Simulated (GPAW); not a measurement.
# Dielectric function and optical constants of AlP

Aim: the dielectric function of AlP, and the optical constants that follow from it. The cell comes from an older database entry, whose edges can differ from later determinations, mostly by under a per cent.

Main program and level: GPAW 26.7.0; DFT, PBE, plane-wave PAW (GPAW data sets), scalar-relativistic, RPA, optical limit.

The database entry behind the starting cell differs from later determinations by our own check (0.1 to 0.3 % short, probably kX units), so it need not match the best structure at ambient conditions.

**1. Starting point**

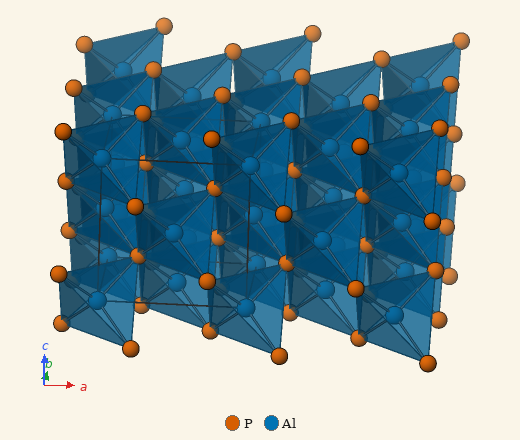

The cell as given, slightly off an axis (phosphorus orange, aluminium blue). 2×2×1 cells are drawn. This picture shows the conventional cell, with its axes. Some periodic images of atoms are drawn too.

As a file:

```xyz
2
Lattice="0.0000 2.7255 2.7255 2.7255 0.0000 2.7255 2.7255 2.7255 0.0000" Properties=species:S:1:pos:R:3 pbc="T T T"
P     4.0882    4.0882    4.0882
Al    0.0000    0.0000    0.0000
```

**2. Dielectric function, RPA**

Local fields let the induced charge screen the field inside the cell, which as a rule lowers ε, most along directions where the density is uneven.

Input file df.py:

```python
from gpaw.response.df import DielectricFunction

df = DielectricFunction('full.gpw', frequencies={'type': 'nonlinear', 'domega0': 0.03, 'omega2': 8},
                        ecut=50,
                        eta=0.15,
                        nbands=25,
                        txt='df.txt')
for direction in ['x', 'z']:
    df.get_dielectric_function(xc='RPA', direction=direction, filename=f'df_{direction}.csv')
```

Launch:

```sh
> OMP_NUM_THREADS=1 python df.py
```

Numbers of over 12 decimals in the logs are rounded to 6 here.

Log:

```text
Using integrator: PointIntegrator
NonLinearFrequencyDescriptor(from 0.000 to 44.193 eV, 449 points)
Nonperiodic BCs:  [False False False]
Using integrator: PointIntegrator
NonLinearFrequencyDescriptor(from 0.000 to 44.193 eV, 449 points)
Nonperiodic BCs:  [False False False]

Calculating chi0 body with:
    Ground state adapter containing:
    Number of spins: 1
    Number of kpoints: 1331
    Number of irreducible kpoints: 56
    Number of completely occupied states: 4
    Number of partially occupied states: 4

    Linear response parametrization:
    q_c: [0.0, 0.0, 0.0]
    Number of frequency points: 449
    Planewave cutoff: 50.0
    Number of bands: 25
    Number of planewaves: 27
    Broadening (eta): 0.15

Integrating chi0 body.

Symmetries of q_c:
    Direct symmetries (Uq -> q): 24
    Indirect symmetries (TUq -> q): 24
In total 48 allowed symmetries.

56 groups of equivalent kpoints. 95.792637% reduction.

Integral kind: spectral function

Calculating chi0 optical extensions with:
    Ground state adapter containing:
    Number of spins: 1
    Number of kpoints: 1331
    Number of irreducible kpoints: 56
    Number of completely occupied states: 4
    Number of partially occupied states: 4

    Linear response parametrization:
    Number of frequency points: 449
    Planewave cutoff: 50.0
    Number of bands: 25
    Number of planewaves: 27
    Broadening (eta): 0.15
Integrating chi0 head and wings.

Symmetries of q_c:
    Direct symmetries (Uq -> q): 24
    Indirect symmetries (TUq -> q): 24
In total 48 allowed symmetries.

56 groups of equivalent kpoints. 95.792637% reduction.

Integral kind: spectral function wings
```

The job ended after 3 s (1 thread of Arm Neoverse V2, shared host; peak memory 0.21 GiB).

Read-outs, printed or worked out from the files:

```
electronic dielectric constant ε∞, mean over x, y and z (by symmetry where fewer were run) : 7.623
main peak of Im epsilon, first axis                                                        : 4.516 eV
```

Some rows of df_x.csv (energy; Re and Im without local fields; Re and Im with them):

```text
0.000000, 8.661274, -0.000000, 7.623517, 0.000000
0.429336, 8.721322, 0.042525, 7.673514, 0.035403
0.878195, 8.919896, 0.092229, 7.838793, 0.076742
1.347938, 9.304509, 0.158038, 8.158687, 0.131383
1.840057, 9.970915, 0.258702, 8.712386, 0.214834
2.356191, 11.132698, 0.444587, 9.676715, 0.368983
2.898142, 13.387972, 0.919366, 11.550119, 0.766485
3.467895, 18.874534, 3.874442, 16.055740, 3.308689
4.067647, 21.182940, 17.697169, 17.539562, 13.933624
4.699832, 1.744594, 20.809089, 2.313311, 17.333620
5.367152, -2.953526, 14.634498, -1.569886, 11.743466
6.072622, -6.059017, 7.987708, -4.755597, 7.222496
6.819608, -4.456360, 5.186987, -3.209460, 4.655512
7.611886, -3.949794, 4.379461, -2.697633, 4.150213
8.453705, -3.436339, 2.389053, -2.587717, 2.616854
9.349861, -2.789079, 1.959865, -1.904604, 2.477866
10.305790, -2.209710, 1.373453, -1.499198, 1.916754
11.327680, -1.443997, 0.755988, -1.227795, 1.063214
12.422601, -0.934983, 0.484143, -0.795773, 0.697012
13.598673, -0.499610, 0.317948, -0.417986, 0.417495
```

Values under the direct gap are tails of Lorentzian lines. The Im ε, E ∥ x or z by photon energy; read off at these points:

```tsv
photon energy (eV)	Im ε, E ∥ x or z
0.0	0
1.0	0.0894
2.0	0.252
3.0	0.921
4.0	11.8
4.5	20.8
5.0	15.8
5.7	13.8
6.0	7.88
7.0	4.54
8.0	4.05
9.0	2.25
10.0	1.65
11.0	1.08
12.0	0.886
13.0	0.500
```

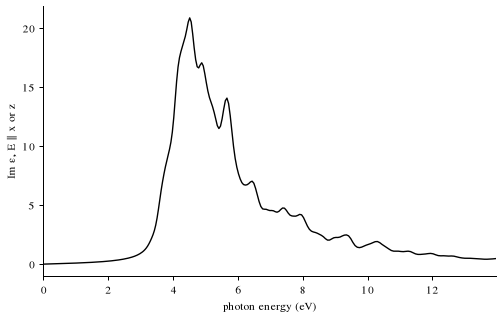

Im ε, E ∥ x or z, plotted against photon energy.

Table of Re ε, E ∥ x or z by photon energy:

```tsv
photon energy (eV)	Re ε, E ∥ x or z
0	7.62
1	7.91
2	8.96
3	12.1
4	17.6
5	-0.637
6	-5.31
7	-2.75
8	-3.06
9	-1.74
10	-1.28
11	-1.28
12	-0.949
13	-0.635
```

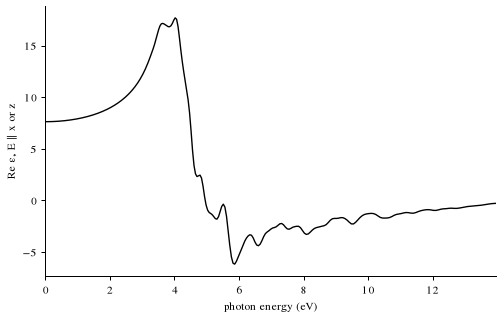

Re ε, E ∥ x or z, plotted against photon energy.

The refractive index n and extinction k by photon energy:

```tsv
photon energy (eV)	n	k
0	2.76	0
1	2.81	0.0159
2	2.99	0.0421
3	3.48	0.132
4	4.40	1.34
5	2.76	2.87
6	1.45	2.72
7	1.13	2.01
8	1.00	2.02
9	0.743	1.51
10	0.634	1.30
11	0.444	1.22
12	0.418	1.06
13	0.294	0.849
```

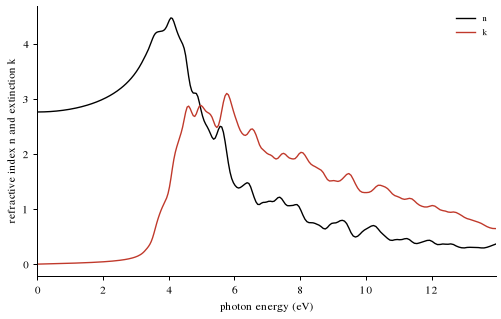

Refractive index n and extinction k, plotted against photon energy.

Values under the direct gap are tails of Lorentzian lines. Loss function −Im 1/ε at q → 0, E ∥ x or z against energy loss; read off at these points:

```tsv
energy loss (eV)	loss function −Im 1/ε at q → 0, E ∥ x or z
0	0
1	0.00143
2	0.00314
3	0.00626
4	0.0263
5	0.0630
6	0.0874
7	0.161
8	0.157
9	0.278
10	0.377
11	0.384
12	0.526
13	0.766
```

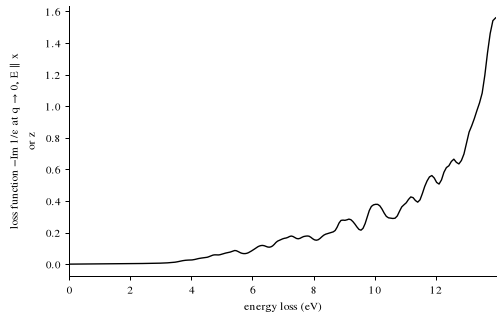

Loss function −Im 1/ε at q → 0, E ∥ x or z, plotted against energy loss.

Values under the direct gap are tails of Lorentzian lines. Table of Im ε, E ∥ x or z by photon energy; read off at these points:

```tsv
photon energy (eV)	without local fields	with local fields
0.00	0	0
0.50	0.0498	0.0415
1.00	0.108	0.0894
1.50	0.185	0.153
2.00	0.304	0.252
2.50	0.526	0.437
3.00	1.10	0.921
3.50	4.42	3.77
4.00	14.8	11.8
4.50	26.0	20.8
5.00	18.9	15.8
5.50	15.6	12.1
5.61	16.8	13.8
6.00	8.49	7.88
6.50	7.23	6.81
7.00	5.03	4.54
7.50	4.70	4.55
8.00	3.59	4.05
8.50	2.31	2.55
9.00	2.21	2.25
9.50	1.48	2.08
10.00	1.54	1.65
10.50	0.983	1.58
11.00	0.801	1.08
11.50	0.622	0.858
12.00	0.621	0.886
12.50	0.479	0.683
13.00	0.362	0.500
13.50	0.325	0.439
```

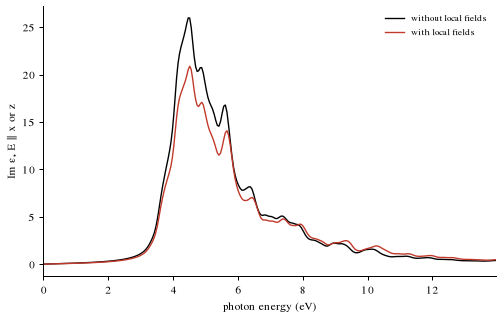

Im ε, E ∥ x or z against photon energy.

Optical constants at common wavelengths, from n + ik = √ε:

```tsv
wavelength (nm)	n	k	R (%)	1/α
1550	2.79	0.012	22.3	10.0 µm
1064	2.83	0.019	22.8	4.4 µm
633	2.98	0.041	24.8	1.2 µm
532	3.10	0.058	26.3	732 nm
405	3.53	0.147	31.3	219 nm
248	2.76	2.872	50.7	6.9 nm
193	1.47	2.388	50.2	6.4 nm
```

Below the direct gap, k and the depth come from the tails of the Lorentzian lines, not from transitions.

Rows near the edge hang on the gap, which this functional as a rule makes too small, and phonon-assisted absorption is left out.

**3. Summary of results**

| Quantity | Value |
| --- | --- |
| electronic dielectric constant ε∞, mean over x, y and z (by symmetry where fewer were run) (RPA) | 7.62 |
| main peak of Im epsilon, first axis | 4.52 eV |

At this level (PBE, RPA) AlP has ε∞ = 7.62 and n = 2.79 at 1550 nm, and Im ε peaks at 4.5 eV. Local fields change the static value along x from 8.66 to 7.62 (-12 %). Distinct maxima of Im ε, read by a parabola through the highest points, lie at 4.52 eV (21) and 5.66 eV (14). Excitons and phonon-assisted transitions are missing; PBE gaps are as a rule too small, which pulls the onset down and ε∞ up. The sum runs over mesh points, so small or evenly spaced maxima can still be ripples of the mesh.

[Machine, clock and banner lines and Python warnings are left out of the logs.]

[Logs are printed without paths, hosts, clocks, repeated set-up lines and the standing remarks that a program may print on its own settings, such as how far it seeks lower states.]

[Hosts, paths, dates, database ids (printed as entryN), source tags and the programs' standing remarks are cut or masked in the printed files.]
